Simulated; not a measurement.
# H_i (bond centre, by O) (−1) in a 32-atom cell of MgO (Fm-3m), part 2 of 2

Wanted: the geometry of H_i (bond centre, by O) at charge −1 in MgO (Fm-3m), and the states that it brings. We take a cell of 32 host atoms with 1 H put in.

Plane-wave PAW DFT, LDA; relaxation and single points of a defect supercell at fixed charge in a uniform background.

So far: The starting structure; Geometry, LDA.

## (2) Geometry, LDA (continued)

Level of this step: plane-wave PAW DFT, LDA; relaxation of all atoms of a defect supercell at fixed charge in a uniform background; PAW set soft_1.

Step by step:

| step | energy less that of the first step (eV) | largest force component (eV/Å) |
| --- | --- | --- |
| 1 | 0.0000 | 18.2911 |
| 2 | -2.4386 | 10.8842 |
| 3 | -4.4468 | 2.6136 |
| 4 | -4.8474 | 0.4622 |
| 5 | -5.0129 | 0.6172 |
| 6 | -5.0904 | 0.7879 |
| 7 | -5.2134 | 1.1834 |
| 8 | -5.8047 | 1.2111 |
| 9 | -6.1173 | 1.2272 |
| 10 | -6.4234 | 1.4495 |
| 11 | -6.7463 | 0.7893 |
| 12 | -6.9794 | 0.3099 |
| 13 | -7.0014 | 0.0188 |
| 14 | -7.0014 | 0.0187 |
| 15 | -7.0015 | 0.0011 |

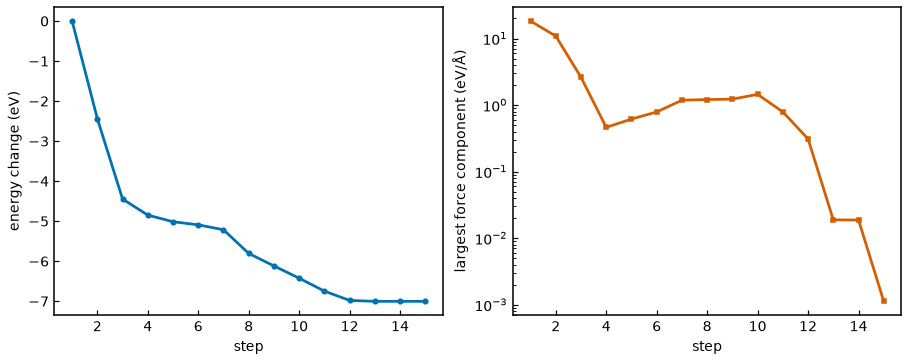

Energy and largest force along the relaxation.

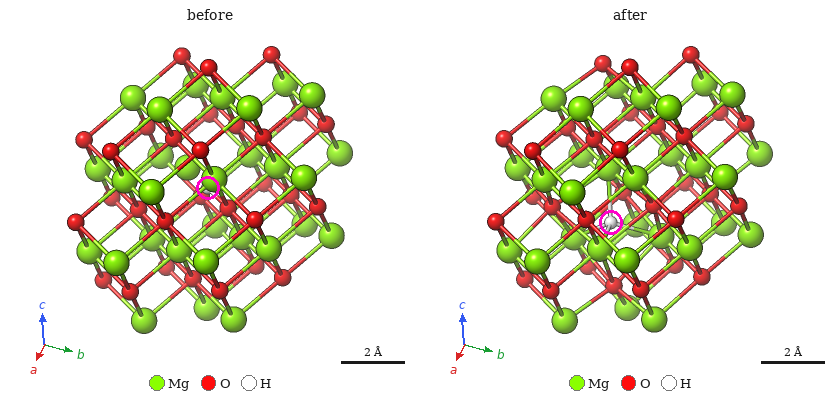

Before and after: the atoms that start within 5 Å of the centre. H33, which moves most, is ringed if it is among them.

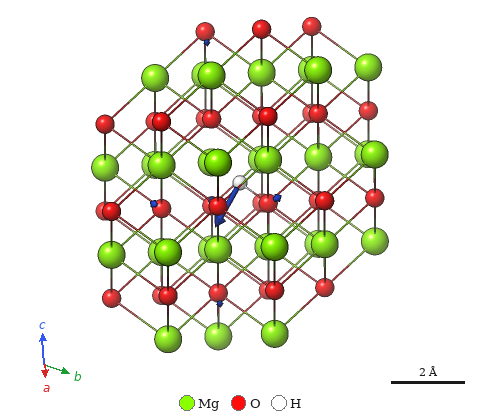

Displacements in the relaxation from the typed sites near the centre, scaled; the longest in the cell stands for 1.43 Å.

The atoms that moved most (Å, from the sites as typed, ahead of the random displacement):

| atom | dx | dy | dz | length |
| --- | --- | --- | --- | --- |
| H33 | -1.009 | -1.009 | 0.000 | 1.426 |
| O27 | 0.175 | 0.175 | 0.144 | 0.286 |
| O18 | 0.175 | -0.112 | -0.144 | 0.253 |
| O21 | -0.112 | 0.175 | -0.144 | 0.253 |
| O22 | -0.112 | -0.112 | 0.144 | 0.214 |
| O32 | 0.058 | 0.058 | 0.008 | 0.082 |
| Mg1 | 0.053 | 0.053 | 0.022 | 0.079 |
| Mg15 | 0.049 | 0.055 | 0.017 | 0.075 |

Final coordinates:

```xyz
33
Lattice="-4.1606 4.1606 4.1606 4.1606 -4.1606 4.1606 4.1606 4.1606 -4.1606" Properties=species:S:1:pos:R:3 pbc="T T T"
Mg    0.0527    0.0544    0.0227
Mg    4.1743    2.0898   -2.0625
Mg    4.2144    0.0155   -0.0163
Mg    4.1743   -2.0308    2.0581
Mg    2.0881    4.1761   -2.0625
Mg    2.0892    2.0909    0.0226
Mg    2.0892    0.0544    2.0592
Mg    2.0880   -2.0308    4.1444
Mg    0.0138    4.2161   -0.0162
Mg    0.0527    2.0909    2.0592
Mg    0.0138    0.0155    4.1844
Mg    4.2144    2.1298    2.0981
Mg   -2.0325    4.1760    2.0581
Mg   -2.0325    2.0897    4.1443
Mg    2.1281    4.2161    2.0981
Mg    2.1281    2.1298    4.1844
O     2.0850    2.0867   -2.0719
O     2.2547   -0.1112   -0.1429
O     2.0850   -2.0402    2.0550
O     6.2793    0.0585    0.0269
O    -0.1129    2.2564   -0.1429
O    -0.1129   -0.1112    2.2247
O     4.1837    2.0867    0.0268
O     4.1837    0.0585    2.0550
O    -2.0419    2.0867    2.0550
O     2.0850    4.1854    0.0268
O     2.2547    2.2564    2.2248
O     2.0850    0.0585    4.1538
O     0.0568    6.2810    0.0269
O     0.0568    4.1854    2.0550
O     0.0568    2.0867    4.1537
O     0.0568    0.0585    6.2493
H     1.0710    1.0727    1.0409
```

The largest force component ends at 0.0011 eV/Å, within the tolerance of 0.01 eV/Å. The energy fell by 7.00 eV, counted from the randomly displaced start.

Neighbours of H33 at the end:

| atom | distance (Å) |
| --- | --- |
| Mg6 | 1.764 |
| Mg7 | 1.764 |
| Mg10 | 1.764 |
| Mg1 | 1.764 |
| O27 | 2.050 |
| O21 | 2.050 |
| O18 | 2.050 |
| O22 | 2.050 |

## (3) Levels and charges at this geometry

The relaxed structure is kept and the sampling changed to a 2×2×2 shifted mesh. This run also reports how far each state near the gap is spread.

The sampling is now a 2×2×2 shifted mesh.

The input, qm1.point/input.yaml:

```yaml
crystal:
  checkpoint: "../qm1.relax.run"
  host: checkpoint
total_charge: -1
basis:
  ecutwfc: 420
  xc_grid: 2
hamiltonian:
  xc: lda
  pseudopotentials: { kind: paw, paw: { folder: soft_1 }, xc_functional: pbe }
kpoints:
  mp_grid: { grid: [2, 2, 2], shift: [0.5, 0.5, 0.5] }
scf:
  occupations: { method: fermi_dirac, width: 0.01 }
  max_iter: 100
output:
  forces: true
  eigenvalues: true
  charged_corrections:
    epsilon: 3.24
    static_epsilon: 10.37
    defect_position: [0.375, 0.375, 0.5]
  eigenstates: { localisation: true }
  populations: true
  band_densities: [{ bands: [v1, v1] }, { bands: [c1, c1] }]
  write_density: true
  write_potential: true
  volumetric_format: npy
checkpoint:
  write: "../qm1.point.run"
  compress: false
  write_wavefunctions: false
  write_every: 100000
```

Started as:

```
dft run input.yaml --threads 8 --pin off --max-ram 15073MiB --backend cpu --events-out ev --progress --plain --runs-dir out
```

Numbers of over 12 decimals in the logs are rounded to 6 here.

What it wrote:

```text
[...]
Warning: the atoms were moved onto the symmetric positions of the space group found under crystal.symmetry.tolerance 1.0e-5 (fractional; [...]
Warning: at least one further symmetry operation maps every atom of the structure, as the run holds it, onto an atom to within 2.57e-5 (fractional), and is not used: no operation is sought that the atoms, as the run holds them, miss by more than 2.00e-5, [...]
Warning: 12 further operations each map every atom onto an atom to within the bar at which the run's group was sought, crystal.symmetry.tolerance = 1.0e-5 (fractional) or twice it, and were not used: together with those that the run uses (6 unitary) they do [...]
crystal.checkpoint: the structure is that of <dir>, a `relax` run, at its step 15: its result, under lda at a charge of -1 e; 33 atoms read, 0 with a starting moment; no density is read with it (checkpoint.read); crystal.structure_sha256 for this input is
[...]
Crystal: 33 atoms, lattice volume = 288.088 Å³
Basis set: ecut = 420 eV, 5481 PW (Γ), exchange–correlation on 100×100×100 points (8 copies of the dense FFT grid, shifted against one another)
Bands: 162, of which v1, the nominal top of the filled ones, is band 129 counted from 1 (128 counted from 0)
Symmetry: 6 space group operations
[...]
k-points: 2 of 8 (time reversal used)
[...]
SCF iter   1: F=—  HF=-39363.174219 eV  |F-HF|=—  |Δ(HF+E_count)|=         —  Δρ=6.83e-2  dr2=9.25e0  ethr=3.10e-3  ⟨swp⟩=6.0  Hψ=1279  notcnv=0  defer=7
[...]
SCF iter   9: F=-39361.454672 eV  HF=-39361.454672 eV  |F-HF|=5.97e-9  |Δ(HF+E_count)|=   6.09e-8  Δρ=3.15e-6  dr2=1.89e-8  ethr=3.88e-11  ⟨swp⟩=15.0  Hψ=2752  notcnv=0
SCF 1 converged in 9 iterations: F = -39361.454672 eV  dr2 = 1.89e-8
[...]
SCF converged after 9 iterations
Free energy (F): -39361.454672 eV
[...]
Internal energy: -39361.454672 eV  (E = F + TS)
E sigma→0 (E₀):  -39361.454672 eV
Fermi energy:    12.839075 eV
[...]
--- Forces (eV/Å), atoms counted from 1 ---
  atom   1  Mg     0.14879353     0.14879353     0.14885465
  atom   2  Mg    -0.00482902     0.05012450     0.00482902
  [... 3 atoms left out ...]
  atom   6  Mg    -0.14881168    -0.14881168     0.14881168
  atom   7  Mg    -0.14885465     0.14879353    -0.14879353
  [... 2 atoms left out ...]
  atom  10  Mg     0.14879353    -0.14885465    -0.14879353
  [... 1 atom left out ...]
  atom  12  Mg    -0.05009269     0.00477347     0.00474219
  [... 2 atoms left out ...]
  atom  15  Mg     0.00477347    -0.05009269     0.00474219
  [... 2 atoms left out ...]
  atom  18  O      0.14048098    -0.14045149    -0.14048098
  [... 4 atoms left out ...]
  atom  23  O      0.04529202    -0.00535422     0.00535422
  [... 2 atoms left out ...]
  atom  26  O     -0.00535422     0.04529202     0.00535422
  atom  27  O      0.14048098     0.14048098     0.14045149
  [... 5 atoms left out ...]
  atom  33  H     -0.00014679    -0.00014679     0.00014679
  max |Σ_I F_I| component: 1.05e-7 eV/Å
--- Charged-cell corrections in eV (Makov–Payne, q = -1.000 e, ε = 3.240 of the electrons, 10.370 with the ions) ---
[...]
E_corr1          = +0.971855  (monopole, q²α_M/2εL)
  F Makov-Payne    = n/a  (the rows are of the electrons' constant alone; dft place-levels tells what screens the charge)
[...]
--- Band table (eV) ---
[...]
--- Löwdin populations: 33 sites ---
  site symbol       q [e]
     0     Mg      8.4748
     1     Mg      8.4728
  [... 3 atoms left out ...]
     5     Mg      8.4748
     6     Mg      8.4748
  [... 2 atoms left out ...]
     9     Mg      8.4748
  [... 1 atom left out ...]
    11     Mg      8.4728
  [... 2 atoms left out ...]
    14     Mg      8.4728
  [... 2 atoms left out ...]
    17      O      7.4027
  [... 4 atoms left out ...]
    22      O      7.3877
  [... 2 atoms left out ...]
    25      O      7.3877
    26      O      7.4027
  [... 5 atoms left out ...]
    32      H      1.7086
  spilling = 0.009516 (of n_electrons = 258.000000)
--- Band densities, each state counted as filled ---
  window                                       electrons  max residual (eV)  cut levels
  bands: [v1, v1]                               2.000000             3.3e-9           0
  bands: [c1, c1]                               2.000000             2.6e-4           1
```

Elapsed: 3.4 s, on 8 threads of Intel Xeon at 2.80GHz (Skylake/Cascade Lake), shared host; peak memory 0.8 GiB.

Under LDA at a 2×2×2 shifted mesh the largest force component on this structure is 0.15 eV/Å, so it isn't at rest in these settings.

States next to the filling edge at the first k-point, on the run's own zero (eigenstates.tsv). The participation number counts the atoms that a state is spread over, of 33; bands count from 0.

| spin | band | energy (eV) | occupation | participation | largest share on | share |
| --- | --- | --- | --- | --- | --- | --- |
| both | 123 | 7.836 | 2.00 | 15.7 | O23 | 0.11 |
| both | 124 | 7.836 | 2.00 | 15.4 | O19 | 0.08 |
| both | 125 | 8.001 | 2.00 | 11.7 | O22 | 0.19 |
| both | 126 | 8.001 | 2.00 | 12.5 | O21 | 0.17 |
| both | 127 | 8.001 | 2.00 | 12.5 | O18 | 0.15 |
| both | 128 | 11.035 | 2.00 | 4.9 | H33 | 0.38 |
| both | 129 | 15.454 | 0.00 | 29.7 | O17 | 0.05 |
| both | 130 | 15.454 | 0.00 | 29.3 | O30 | 0.06 |
| both | 131 | 15.454 | 0.00 | 29.3 | O32 | 0.06 |
| both | 132 | 16.254 | 0.00 | 31.3 | Mg1 | 0.04 |
| both | 133 | 17.583 | 0.00 | 24.0 | Mg6 | 0.10 |

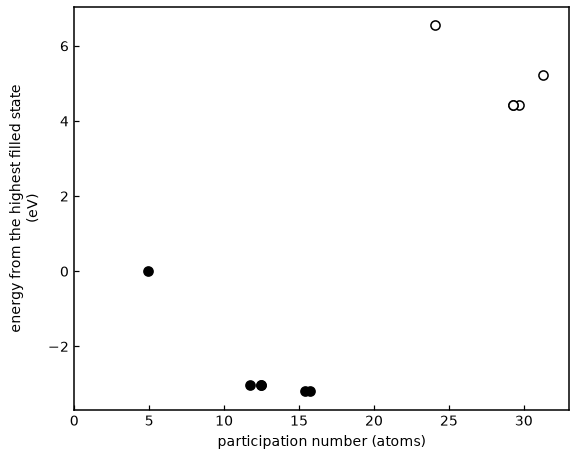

States next to the filling edge at the first k-point: energy against spread. Filled marks are occupied, open marks empty.

Under LDA at the first k-point of a 2×2×2 shifted mesh, the highest filled state is spread over 5 of 33 atoms, and the lowest empty one, 4.42 eV above it, is spread over 30 of 33 atoms.

Valence electrons by atom (Löwdin), nearest atoms first, with the excess over far atoms of the same element, which can also hold differences between inequivalent host sites (the log counts sites from 0):

| atom | distance from the centre (Å) | electrons | excess |
| --- | --- | --- | --- |
| Mg6 | 1.02 | 8.475 | 0.002 |
| O27 | 1.21 | 7.403 | 0.013 |
| H33 | 1.43 | 1.709 | - |
| Mg7 | 2.27 | 8.475 | 0.002 |
| Mg10 | 2.27 | 8.475 | 0.002 |
| O23 | 2.33 | 7.388 | -0.002 |
| O26 | 2.34 | 7.388 | -0.002 |
| Mg12 | 2.38 | 8.473 | 0.000 |

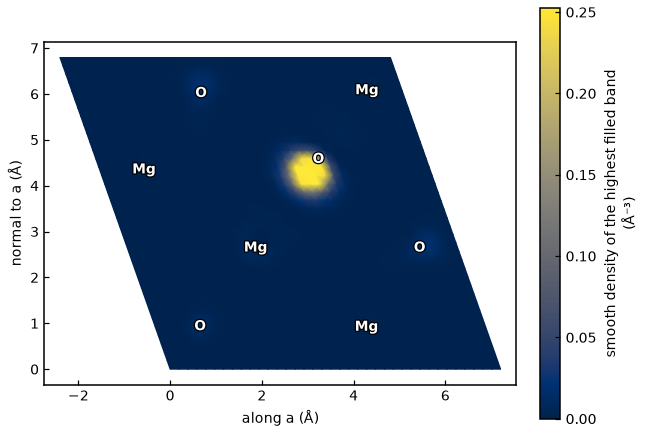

Smooth density of the highest filled band in the ab plane at fractional z = 0.500, through the centre, with atoms of Mg and O within 0.45 Å of it.

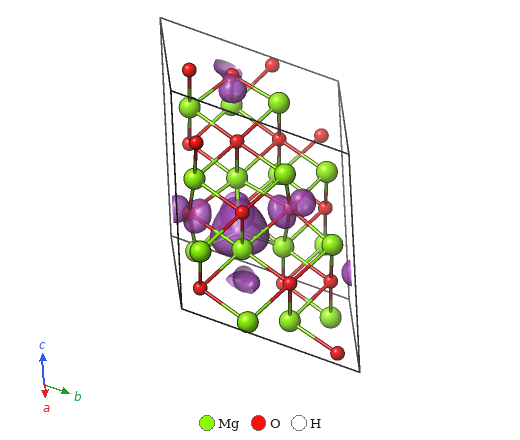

Surface of smooth density of the highest filled band = 0.054 Å⁻³, which holds about 70 % of the integral of its size.

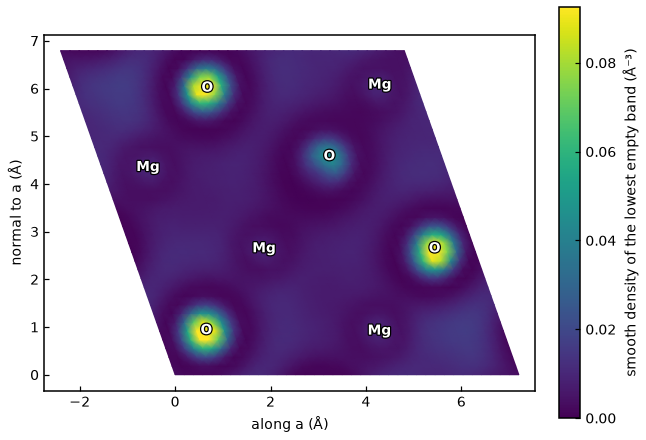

Smooth density of the lowest empty band in the ab plane at fractional z = 0.500, through the centre, with atoms of Mg and O within 0.45 Å of it.

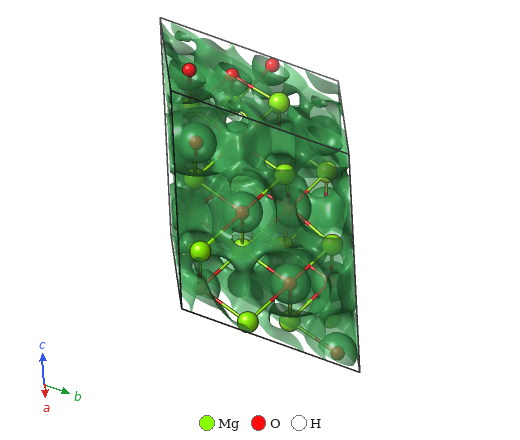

Surface of smooth density of the lowest empty band = 0.0063 Å⁻³, which holds about 70 % of the integral of its size.

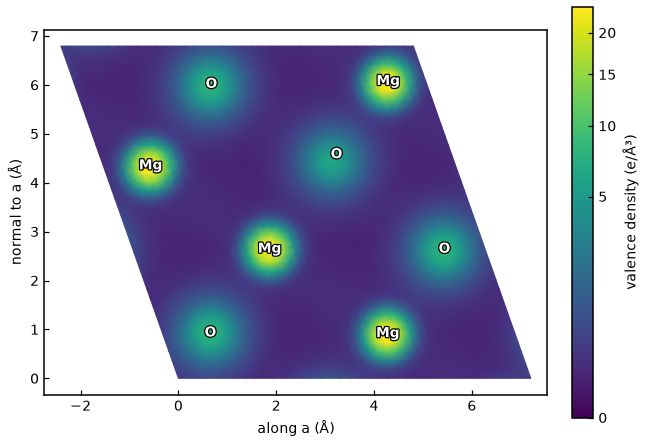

Valence density in the ab plane at fractional z = 0.500, through the centre, with atoms of Mg and O within 0.45 Å of it. It is the smooth field of the valence electrons, not physical close to the nuclei. The colour scale is stretched toward low values.

## (4) A series in k-mesh

The input, qm1.s0/input.yaml:

```yaml
crystal:
  checkpoint: "../qm1.relax.run"
  host: checkpoint
total_charge: -1
basis:
  ecutwfc: 420
  xc_grid: 2
hamiltonian:
  xc: lda
  pseudopotentials: { kind: paw, paw: { folder: soft_1 }, xc_functional: pbe }
kpoints:
  mp_grid: { grid: [1, 1, 1] }
scf:
  occupations: { method: fixed }
  max_iter: 100
output:
  forces: true
  eigenvalues: true
  charged_corrections:
    epsilon: 3.24
    static_epsilon: 10.37
    defect_position: [0.375, 0.375, 0.5]
checkpoint:
  write: "../qm1.s0.run"
  compress: false
  write_wavefunctions: false
  write_every: 100000
```

Single points on the same structure, on Intel Xeon at 2.80GHz (Skylake/Cascade Lake), shared host:

| setting | threads | energy less the last (eV) | largest force (eV/Å) | SCF cycles | time | peak memory (GiB) |
| --- | --- | --- | --- | --- | --- | --- |
| 1x1x1 Gamma | 8 | 0.3012 | 0.001 | 9 | 1.3 s | 0.47 |
| 1x1x1 quarter point | 8 | 0.1167 | 0.157 | 9 | 2 s | 0.60 |
| 1x1x1 zone corner | 8 | 0.0745 | 0.187 | 9 | 1.5 s | 0.56 |
| 2x2x2 Gamma | 8 | 0.0036 | 0.143 | 9 | 2.4 s | 1.0 |
| 3x3x3 Gamma | 8 | 0.0000 | 0.146 | 9 | 5 s | 1.5 |

From the caveats of place-levels on the LDA run of this state at a 2×2×2 shifted mesh, each cut to its opening words:

- charge −1: how wide its charge is, is not read beside other atoms or cores, and a band state would take no correction
- charge −1: the host's ions (past the first shell or, of a walk that freed a part, those that it held) aren't shown at rest: they stand up to 0.249 Å off their sites, 0.98 [...]
- charge −1: its displacements don't fall off away from the defect: farther atoms stand 0.038 Å off the host's places

## (5) Outcome

```json
{"charge": "−1", "total moment": "none, the run has no spin polarisation", "energy gained in the first finished relaxation of this state as set up": "7.00 eV, from the start as set up", "largest displacement from the places given at the start": "1.43 Å", "neighbours of H33": "Mg 1.76, Mg 1.76, Mg 1.76, Mg 1.76, O 2.05, O 2.05, O 2.05, O 2.05 Å", "correction by place-levels, image charge and alignment (LDA)": "0.20 eV", "highest filled state at the first k-point": "spread over 5 of 33 atoms", "lowest empty state at the first k-point": "4.42 eV above it, spread over 30 of 33 atoms"}
```

What this shows: At charge −1 the cell relaxes by 7.00 eV from its start (a figure that depends in part on that start) in its first finished relaxation; after the last one (LDA) atoms stand up to 1.43 Å from the places given at the start; at the first k-point the highest filled state is spread over 5 of 33 atoms and the lowest empty one lies 4.42 eV above it. place-levels (LDA) holds charge −1 at 0 μB, and puts (0/−1) at 2.72 eV (with band filling) (no change of the lowest state) above the valence top, with a gap of 5.03 eV. The energy fell by 7.001 eV from the randomly displaced start; against the sites as typed, H33 ends farthest off, by 1.43 Å. H33 ends 1.43 Å from where it was put, so the defect's name tells the start alone. Against a neutral run at the same places, place-levels reads the difference in charge as narrow (0.88 Å where it is widest against the cell, wide from 1.02 Å); the carrier so read can be that of either run. What this leaves open: the images are only 7.2 Å apart; LDA makes the gap too small and tends to spread out bound carriers; force components of up to 0.15 eV/Å remain in a run at the final settings.

[Logs are printed without paths, hosts, clocks, repeated set-up lines and the standing remarks that a program may print on its own settings, such as how far it seeks lower states.]

[Hosts, paths, dates, database ids (printed as entryN), source tags and the programs' standing remarks are cut or masked in the printed files.]

[A defect's name tells the site on which it was built; relaxed atoms can leave that site.]

[For some hosts the program warned that the k-mesh of the response run may be too coarse for force constants and the static dielectric constant; such warnings are not shown here.]
